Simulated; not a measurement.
**Run report: Gd, single-point calculation**

Gd (4 atoms in the cell), computed with DFT PBE, scalar-relativistic, plane waves, PAW; levels and slopes on a dense k mesh at the converged density, spin-polarised.

The structure derives from a Materials Project entry. Figures and captions count atoms from 1; the log counts them from 0 in places.

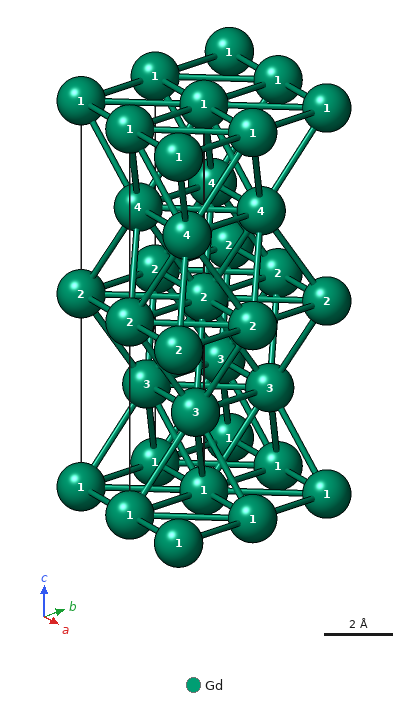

Fig. 1: The input geometry (ball-and-stick view of the cell of the calculation, repeated 2 × 2 × 1, seen slightly off an axis; atoms are numbered from 1 in the order of the input). Near neighbours in the crystal (not all of them lie inside the picture): Gd has 12 Gd at 3.60 to 3.66 Å.

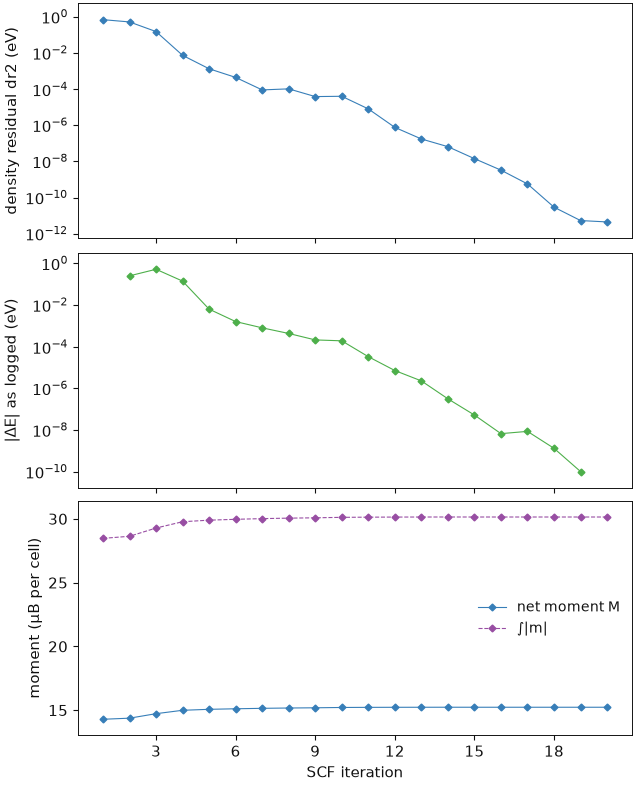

Fig. 2: Convergence of the self-consistent field: density residual dr2, size of the energy change and magnetic moment against the SCF iteration. The residual falls almost steadily, with no more than small rises. The net moment goes from 14.3 to 15.2 μB per cell.

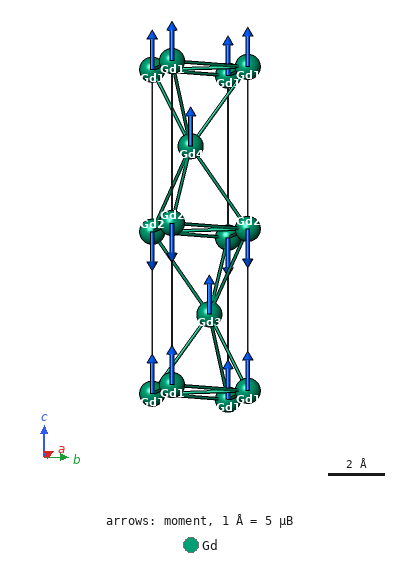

Fig. 3: Magnetic moments of the sites as blue arrows (ball-and-stick view of the cell of the calculation, seen at an oblique angle; atoms are numbered from 1 in the order of the input); small moments hardly show. The run is collinear, so the axis drawn is arbitrary. Site moments: Gd1 (7.37 μB); Gd3, Gd4 (7.29 μB); Gd2 (−7.27 μB). They are counted near the atoms and needn't add up to the moment of the cell.

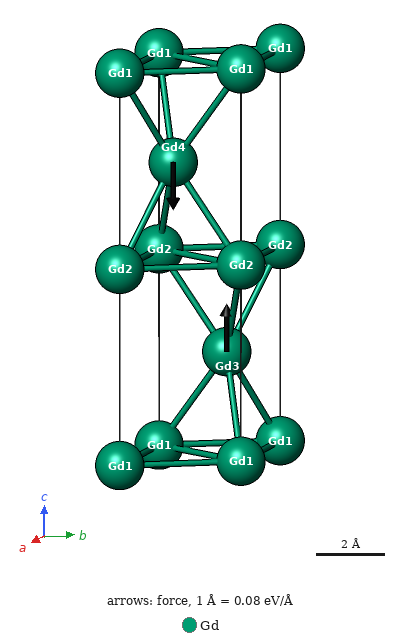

Fig. 4: Forces on the atoms as black arrows (ball-and-stick view of the cell of the calculation, seen slightly off an axis; atoms are numbered from 1 in the order of the input). The largest act on Gd3, Gd4 (0.12 eV/Å). The geometry is not a stationary point of this energy.

These pictures come from the run below.

Input
```yaml
crystal:
  lattice:
    - [3.65552065, 0.0, 0.0]
    - [-1.82776032, 3.16577374, 0.0]
    - [0.0, 0.0, 11.77960696]
  atoms:
    - { symbol: Gd, position: [0.0, 0.0, 0.0], spin: 7.0 }
    - { symbol: Gd, position: [0.0, 0.0, 0.5], spin: -7.0 }
    - { symbol: Gd, position: [0.33333333, 0.66666667, 0.24808348], spin: 7.0 }
    - { symbol: Gd, position: [0.66666667, 0.33333333, 0.75191652], spin: 7.0 }
basis:
  ecutwfc: 420
kpoints:
  mp_grid: { grid: [12, 12, 4] }
hamiltonian:
  xc: pbe
scf:
  occupations: { method: gaussian, width: 0.05 }
output:
  forces: true
  eigenvalues: true
  eigenstates:
    nscf_kmesh: { grid: [24, 24, 8] }
    top_band: c6
    de_dk: true
    localisation: false
  stress: true
  populations: true
checkpoint:
  write: ck
  compress: false
  write_wavefunctions: false
  write_every: 100000
magnetization:
  spin_polarized: true
```

Launch command:
```bash
dft run input.yaml --threads 1 --pin off --max-ram 3072MiB --backend cpu --events-out ev --progress --plain --runs-dir out
```

The program's output
```
Gd: projections on atomic orbitals take those of the free atom [Kr 4d10] 4f7 5s2 5p6 5d1 6s2, of charge +0.00 (hamiltonian.pseudopotentials.projection_atoms); the dataset's partial waves leave at most 2.5e-4 of an orbital's norm unspanned inside its sphere
Engine: dft, x86_64-unknown-linux-gnu
Pseudopotentials: kind: paw
Pseudopotential: Gd, paw, valence charge 18, recommended cutoff 420 eV (normal), Gd.paw
Functional definition: PBE
  parameter kappa = 0.804
  parameter beta = 0.06672455060314922
  exchange = pbe_x(kappa = kappa, mu = beta*pi^2/3)
  correlation = pbe_c(beta = beta)
Crystal: 4 atoms, lattice volume = 136.320 Å³
Basis set: ecut = 420 eV, 2631 PW (Γ), exchange–correlation on 50×50×160 points (8 copies of the dense FFT grid, shifted against one another)
Bands: 60, of which v1, the nominal top of the filled ones, is band 36 counted from 1 (35 counted from 0)
Symmetry: 12 space group operations
Space group: P-3m1 (ITA 164), of the structure as read, at distance tolerance 5.1e-5 Å
Magnetic group: BNS 164.85 (UNI 1315), of the structure as read, at distance tolerance 5.1e-5 Å
k-points: 69 of 576
Non-local potential: Gd, projectors of the file, l = 0: 3, l = 1: 2, l = 2: 2, l = 3: 3
PAW form: soft (Blöchl's): semilocal exchange-correlation on the pseudo side does not see the compensation charge
PAW one-centre angular grid: Gd, 590 points (default); XC on 64 Gauss nodes
Initial density: superposition of atomic densities (chi_scale 0.1, normalization cell)
Starting moments: Σ|m| = 28 μB on 4 of 4 sites
Initial wavefunctions: pseudopotential atomic-orbital guess
Functional: x = pbe(κ = 0.804, μ = 0.2195149727645171), c = pbe(β = 0.06672455060314922)
iter 1 solved again at ethr=9.58e-4 eV; its pass at ethr=3.10e-3 eV (dr2=6.90e-1 eV) is discarded
SCF iter   1: F=—  HF=-37327.889323 eV  |F-HF|=—  |Δ(HF+E_count)|=         —  Δρ=2.45e-2 (↑1.59e-2 ↓2.45e-2)  dr2=6.93e-1  dr2_m=3.80e-1  M=14.290 μB ∫|m|=28.475 μB  β_m=0.30  ethr=9.58e-4  ⟨swp⟩=1.4  Hψ=36796  notcnv=0
Mixer restart at iter 1: flushing history
preconditioner: auto → Kerker (q_TF=auto, 2.453 Å⁻¹)  [metal: Δε(μ)=0.001 eV  Ē_g=11.033 eV  σ=0.050 eV  W_gap=0.01  n_scr=38 (ndim 8)  ℏωp=25.4 eV  f_vac=0.000  D(μ)=18.81/eV (n_scr^D=264)]
spin=Collinear: Kerker preconditioning applied to the charge; magnetization (m = ρ↑ − ρ↓) channel mixes plain (no charge-response kernel on spin).
SCF iter   2: F=—  HF=-37328.141044 eV  |F-HF|=—  |Δ(HF+E_count)|=   2.52e-1  Δρ=2.07e-2 (↑1.34e-2 ↓2.07e-2)  dr2=5.19e-1  dr2_m=2.70e-1  M=14.376 μB ∫|m|=28.637 μB  β_m=0.40  ethr=9.58e-4  ⟨swp⟩=2.0  Hψ=11337  notcnv=0
SCF iter   3: F=—  HF=-37328.662045 eV  |F-HF|=—  |Δ(HF+E_count)|=   5.21e-1  Δρ=9.35e-3 (↑5.94e-3 ↓9.35e-3)  dr2=1.52e-1  dr2_m=4.66e-2  M=14.728 μB ∫|m|=29.284 μB  β_m=0.64  ethr=7.21e-4  ⟨swp⟩=3.0  Hψ=18415  notcnv=0  defer=1224
SCF iter   4: F=—  HF=-37328.803311 eV  |F-HF|=—  |Δ(HF+E_count)|=   1.41e-1  Δρ=2.00e-3 (↑1.61e-3 ↓2.00e-3)  dr2=7.37e-3  dr2_m=1.66e-3  M=14.994 μB ∫|m|=29.779 μB  β_m=0.70  ethr=2.11e-4  ⟨swp⟩=3.3  Hψ=18205  notcnv=0  defer=1134
SCF iter   5: F=—  HF=-37328.809673 eV  |F-HF|=—  |Δ(HF+E_count)|=   6.36e-3  Δρ=7.85e-4 (↑6.42e-4 ↓7.85e-4)  dr2=1.33e-3  dr2_m=4.15e-4  M=15.070 μB ∫|m|=29.901 μB  β_m=0.76  ethr=1.02e-5  ⟨swp⟩=3.0  Hψ=17262  notcnv=0  defer=1086
SCF iter   6: F=—  HF=-37328.811282 eV  |F-HF|=—  |Δ(HF+E_count)|=   1.61e-3  Δρ=4.34e-4 (↑3.42e-4 ↓4.34e-4)  dr2=4.43e-4  dr2_m=1.45e-4  M=15.113 μB ∫|m|=29.969 μB  β_m=0.88  ethr=1.84e-6  ⟨swp⟩=2.0  Hψ=15033  notcnv=0  defer=1086
SCF iter   7: F=—  HF=-37328.812088 eV  |F-HF|=—  |Δ(HF+E_count)|=   8.06e-4  Δρ=2.56e-4 (↑2.31e-4 ↓2.56e-4)  dr2=9.00e-5  dr2_m=5.82e-5  M=15.148 μB ∫|m|=30.022 μB  β_m=0.94  ethr=6.15e-7  ⟨swp⟩=2.1  Hψ=11651  notcnv=0  defer=1086
SCF iter   8: F=—  HF=-37328.812521 eV  |F-HF|=—  |Δ(HF+E_count)|=   4.33e-4  Δρ=1.90e-4 (↑1.66e-4 ↓1.90e-4)  dr2=1.03e-4  dr2_m=3.22e-5  M=15.173 μB ∫|m|=30.060 μB  β_m=0.97  ethr=1.25e-7  ⟨swp⟩=2.7  Hψ=14061  notcnv=0  defer=1086
SCF iter   9: F=—  HF=-37328.812732 eV  |F-HF|=—  |Δ(HF+E_count)|=   2.12e-4  Δρ=1.37e-4 (↑9.28e-5 ↓1.37e-4)  dr2=3.85e-5  dr2_m=1.44e-5  M=15.190 μB ∫|m|=30.086 μB  β_m=0.99  ethr=1.25e-7  ⟨swp⟩=2.1  Hψ=12125  notcnv=0  defer=1086
SCF iter  10: F=—  HF=-37328.812924 eV  |F-HF|=—  |Δ(HF+E_count)|=   1.92e-4  Δρ=7.22e-5 (↑3.83e-5 ↓7.22e-5)  dr2=4.00e-5  dr2_m=2.70e-6  M=15.215 μB ∫|m|=30.123 μB  β_m=0.97  ethr=5.35e-8  ⟨swp⟩=3.0  Hψ=13773  notcnv=0  defer=1087
SCF iter  11: F=—  HF=-37328.812958 eV  |F-HF|=—  |Δ(HF+E_count)|=   3.33e-5  Δρ=4.69e-5 (↑3.44e-5 ↓4.69e-5)  dr2=8.03e-6  dr2_m=6.61e-7  M=15.224 μB ∫|m|=30.136 μB  β_m=0.79  ethr=5.35e-8  ⟨swp⟩=2.1  Hψ=12595  notcnv=0  defer=1087
SCF iter  12: F=—  HF=-37328.812965 eV  |F-HF|=—  |Δ(HF+E_count)|=   7.20e-6  Δρ=1.63e-5 (↑8.24e-6 ↓1.63e-5)  dr2=7.62e-7  dr2_m=1.34e-7  M=15.229 μB ∫|m|=30.144 μB  β_m=0.89  ethr=1.11e-8  ⟨swp⟩=2.4  Hψ=12924  notcnv=0  defer=1087
SCF iter  13: F=—  HF=-37328.812967 eV  |F-HF|=—  |Δ(HF+E_count)|=   2.29e-6  Δρ=8.52e-6 (↑3.06e-6 ↓8.52e-6)  dr2=1.74e-7  dr2_m=3.39e-8  M=15.232 μB ∫|m|=30.148 μB  β_m=0.95  ethr=1.06e-9  ⟨swp⟩=2.9  Hψ=13909  notcnv=0  defer=1087
SCF iter  14: F=—  HF=-37328.812967 eV  |F-HF|=—  |Δ(HF+E_count)|=   3.16e-7  Δρ=4.25e-6 (↑1.90e-6 ↓4.25e-6)  dr2=6.52e-8  dr2_m=5.49e-9  M=15.234 μB ∫|m|=30.150 μB  β_m=0.90  ethr=2.42e-10  ⟨swp⟩=3.0  Hψ=13916  notcnv=0  defer=1087
SCF iter  15: F=—  HF=-37328.812968 eV  |F-HF|=—  |Δ(HF+E_count)|=   5.26e-8  Δρ=1.78e-6 (↑1.78e-6 ↓1.69e-6)  dr2=1.42e-8  dr2_m=1.24e-9  M=15.233 μB ∫|m|=30.149 μB  β_m=0.88  ethr=9.05e-11  ⟨swp⟩=2.4  Hψ=13407  notcnv=0  defer=1087
SCF iter  16: F=—  HF=-37328.812968 eV  |F-HF|=—  |Δ(HF+E_count)|=   6.73e-9  Δρ=1.22e-6 (↑7.82e-7 ↓1.22e-6)  dr2=3.28e-9  dr2_m=9.87e-10  M=15.233 μB ∫|m|=30.149 μB  β_m=0.94  ethr=1.98e-11  ⟨swp⟩=2.0  Hψ=12012  notcnv=0  defer=1087
SCF iter  17: F=—  HF=-37328.812968 eV  |F-HF|=—  |Δ(HF+E_count)|=   8.65e-9  Δρ=5.36e-7 (↑3.46e-7 ↓5.36e-7)  dr2=5.66e-10  dr2_m=2.06e-10  M=15.233 μB ∫|m|=30.149 μB  β_m=0.97  ethr=4.56e-12  ⟨swp⟩=2.3  Hψ=13405  notcnv=0  defer=1087
SCF iter  18: F=—  HF=-37328.812968 eV  |F-HF|=—  |Δ(HF+E_count)|=   1.33e-9  Δρ=1.12e-7 (↑1.03e-7 ↓1.12e-7)  dr2=2.93e-11  dr2_m=9.71e-12  M=15.233 μB ∫|m|=30.149 μB  β_m=0.98  ethr=1.00e-12  ⟨swp⟩=3.0  Hψ=13902  notcnv=0  defer=1087
SCF iter  19: F=—  HF=-37328.812968 eV  |F-HF|=—  |Δ(HF+E_count)|=  1.02e-10  Δρ=5.27e-8 (↑3.85e-8 ↓5.27e-8)  dr2=5.33e-12  dr2_m=1.81e-12  M=15.233 μB ∫|m|=30.149 μB  β_m=0.99  ethr=1.00e-12  ⟨swp⟩=2.0  Hψ=8726  notcnv=0  defer=1087
SCF iter  20: F=-37328.812968 eV  HF=-37328.812968 eV  |F-HF|=0.00e0  |Δ(HF+E_count)|=    0.00e0  Δρ=3.49e-8 (↑3.49e-8 ↓1.70e-8)  dr2=4.47e-12  dr2_m=3.07e-13  M=15.233 μB ∫|m|=30.149 μB  ethr=1.00e-12  ⟨swp⟩=13.1  Hψ=47044  notcnv=0
SCF 1 converged in 20 iterations: F = -37328.812968 eV  dr2 = 4.47e-12
  greatest PAW one-centre occupation: 0.999 electrons in one spin orbital (limit 2), on the Gd atom at site 1 (counted from 0), in its partial waves of l = 0
WARN: an SCF from antiferromagnetic starting moments (-7.00, -7.00, 7.00, 7.00 Bohr magnetons, atom by atom) was not made, by what the run has read of turns of its moments that order reads lower: the deck asks for what bars it, or types moments that do (magnetization.spin_polarized, in the input reference, names some of the keys), or the run goes by scf.lower_state_search: light, the default, which as a rule tries one only behind a close that has lost an order of both signs, or on which an open d or half-filled 4f shell of a PAW file has lost a moment that was set nearer to Hund's than to what is left; or, under a Hubbard U, one that names an f shell that the input leaves bare beside given moments, or a larger moment for a shell of low spin that is given one. standard, with a start from the atoms, tries one behind each close (in a relaxation, ahead of its steps or at their end). To set out from that order, type those moments (crystal.atoms[].spin; where shells were raised to Hund's moment, beside crystal.symmetry.detect: false) under scf.lower_state_search: light. The bands of the close that named these starting moments, or of the one ahead of a search that led to it (under cold or Methfessel-Paxton smearing those of the Gaussian ahead of it) read a cost of -23.33 meV for the turn to them, carried on from a small turn
NSCF: frozen V_eff on 449 k-points
SCF converged after 20 iterations
Magnetization: 15.2335 μB (43.6167 up, 28.3833 down)
Absolute magnetization: 30.1490 μB (∫|ρ↑−ρ↓|, with the PAW one-centre terms)
Spin contamination: 7.3303 ħ² per cell (⟨S²⟩ above its minimum at these occupations)
Per-site moments (μB) at R_I (Å): [(7.36783934822453, 1.486961840765659), (-7.271911366756392, 1.5021005164824237), (7.2921669126245225, 1.486961840765659), (7.292166912624523, 1.4869618407656593)]
Free energy (F): -37328.812968 eV
Harris-Foulkes:  -37328.812968 eV  (|F-HF|=0.00e0)
Internal energy: -37328.803079 eV  (E = F + TS)
E sigma→0 (E₀):  -37328.808024 eV
Entropy (-TS):   -0.009888 eV (-2.472 meV/atom)
Fermi energy:    11.859644 eV
--- Per-component energies (eV) ---
  E_band       = -158.084738
  E_kinetic    = 1605.741295
  E_local      = -8610.789169  (includes V_loc(G=0)·N_el)
  E_nonlocal   = 1161.306035
  E_hartree    = 3555.232565
  E_xc         = -929.601445
  E_vxc        = -1007.177827  (∫ρ·V_xc dr)
  E_paw        = -25799.393122  (= ΣΔE_a)
  E_vpaw       = -417.630292  (= ΣTr[D̂ρ^β])
  E_aug_tail   = 0.000001  (compensation charges beyond the density's cutoff)
  E_ewald      = -8311.299240
  E_smearing   = -0.009888  (= −TS)
  E_closure    = 0.000000  (closes the sum)
  Σ components = -37328.812968   (vs F -37328.812968, Δ=0.00e0)
--- Forces (eV/Å), atoms counted from 1 ---
  atom   1  Gd     0.00000000     0.00000000     0.00000000
  atom   2  Gd     0.00000000    -0.00000000     0.00000000
  atom   3  Gd    -0.00000000     0.00000000     0.11575674
  atom   4  Gd     0.00000000    -0.00000000    -0.11575674
  max |Σ_I F_I| component: 2.31e-18 eV/Å
--- Stress (GPa, compression-positive) ---
       -0.849721      -0.000000       0.000000
       -0.000000      -0.849721      -0.000000
        0.000000      -0.000000      -0.938348
  P = ⅓ Tr σ = -0.8793 GPa (-8.793 kbar)
--- Band table (eV; the first three rows and the last of 138) ---
  k-point 0 ↑: bands = ["-33.4552", "-33.3825", "-33.3759", "-30.1987", "-11.1245", "-10.8312", "-10.6392", "-10.6357", "-10.6357", "-10.5665", "-10.5665", "-10.5492", "-10.5492", "-8.4392", "-8.1328", "-8.1328", "6.9641", "6.9806", "7.0316", "7.0489", "7.0489", "7.0702", "7.0741", "7.0741", "7.0841", "7.1277", "7.1390", "7.1390", "7.1404", "7.1445", "7.1569", "7.1569", "7.1604", "7.1604", "7.1769", "7.1769", "7.1995", "7.1995", "8.3160", "8.6244", "9.7033", "11.9840", "12.2467", "12.3565", "12.3565", "12.4461", "12.4461", "12.5445", "12.5484", "12.5925", "13.0319", "13.0319", "13.0571", "13.1946", "13.1946", "13.4722", "13.4722", "13.6549", "14.3245", "14.3245"]
  k-point 1 ↑: bands = ["-33.4552", "-33.3826", "-33.3759", "-30.1987", "-11.1212", "-10.8413", "-10.6357", "-10.6357", "-10.6321", "-10.5666", "-10.5666", "-10.5491", "-10.5491", "-8.4395", "-8.1328", "-8.1328", "6.9806", "7.0291", "7.0399", "7.0488", "7.0488", "7.0740", "7.0740", "7.0816", "7.0880", "7.1298", "7.1395", "7.1395", "7.1395", "7.1445", "7.1564", "7.1564", "7.1611", "7.1611", "7.1764", "7.1764", "7.1995", "7.1995", "7.9245", "8.9773", "9.6887", "12.0220", "12.2413", "12.3548", "12.3548", "12.4432", "12.4432", "12.4544", "12.5445", "12.6768", "13.0183", "13.0688", "13.0688", "13.2231", "13.2231", "13.4105", "13.4105", "13.5875", "14.2493", "14.2493"]
  k-point 2 ↑: bands = ["-33.4552", "-33.3826", "-33.3758", "-30.1987", "-11.1177", "-10.8511", "-10.6356", "-10.6356", "-10.6256", "-10.5668", "-10.5668", "-10.5490", "-10.5490", "-8.4398", "-8.1328", "-8.1328", "6.9806", "7.0310", "7.0488", "7.0488", "7.0605", "7.0739", "7.0739", "7.0833", "7.1277", "7.1385", "7.1400", "7.1400", "7.1445", "7.1558", "7.1558", "7.1617", "7.1617", "7.1759", "7.1759", "7.1995", "7.1995", "7.2190", "7.6225", "9.1892", "9.6645", "12.0878", "12.2366", "12.3531", "12.3531", "12.3994", "12.4404", "12.4404", "12.5445", "12.6287", "13.0668", "13.1177", "13.1177", "13.2859", "13.2859", "13.3057", "13.3057", "13.4978", "14.1777", "14.1777"]
  k-point 68 ↓: bands = ["-33.3095", "-30.2192", "-30.1758", "-30.1758", "-10.8738", "-10.8738", "-10.6953", "-8.6832", "-8.6701", "-8.6701", "-8.5462", "-8.5288", "-8.5288", "-8.3275", "-8.3275", "-8.3247", "7.1044", "7.1665", "7.1665", "7.1827", "7.1827", "7.1894", "7.2285", "11.2734", "11.2734", "11.4482", "11.4737", "11.4737", "11.8126", "11.8152", "11.8152", "12.2305", "12.2305", "12.2334", "12.2362", "12.2597", "12.2597", "12.2993", "12.2993", "12.3517", "12.3534", "12.3610", "12.3610", "12.4110", "12.4509", "12.4509", "12.4711", "12.4711", "12.4991", "12.5037", "12.5322", "12.5322", "13.1750", "13.1750", "13.2234", "13.5429", "14.8552", "14.8552", "15.8068", "15.8068"]
--- Löwdin populations: 4 sites ---
  site symbol       q [e]    m [muB]
     0     Gd     17.9374     7.6337
     1     Gd     17.9765    -7.4726
     2     Gd     17.9621     7.5226
     3     Gd     17.9621     7.5226
  spilling = 0.002250 (of n_electrons = 72.000000)
--- Fermi surface from the table of eigenstates, both spin states counted (twice the sheets' area in a run without spin) ---
  How far the three rows differ hints at the mesh's error and does not bound it.
  reading                E - E_F (eV)   area (Å⁻²)  resistivity times mean free path along x, y, z (Ω·m²), under one mean free path over the surface
  by tetrahedra          not read: the table's bands end at the surface's level or under it (raise output.eigenstates.top_band)
  by the states' slopes  not read: the table lacks a row of a band that the level cuts (widen output.eigenstates.e_range, raise output.eigenstates.top_band)
  on every second point  not read: the table's bands end at the surface's level or under it (raise output.eigenstates.top_band)
```

Results in brief

| quantity | value |
| --- | --- |
| outcome | converged |
| space group (tolerance 0.01 Å) | P-3m1 (164) |
| electrons treated | 72 |
| free energy | −37328.8130 eV |
| Fermi energy | 11.860 eV |
| net moment of the cell | 15.23 μB |
| integrated absolute moment | 30.15 μB |
| pressure | −0.88 GPa |
| largest force (length of the vector) | 0.116 eV/Å |
| hardware | 1 thread of Intel Xeon @ 2.90GHz (Ice Lake), 16 GiB of memory available, shared host |
| wall time | 5.2 min |
| peak memory | 2.3 GiB |

Notes

The electronic state found may not be the lowest one. Notes on the run: another magnetic order may lie lower.
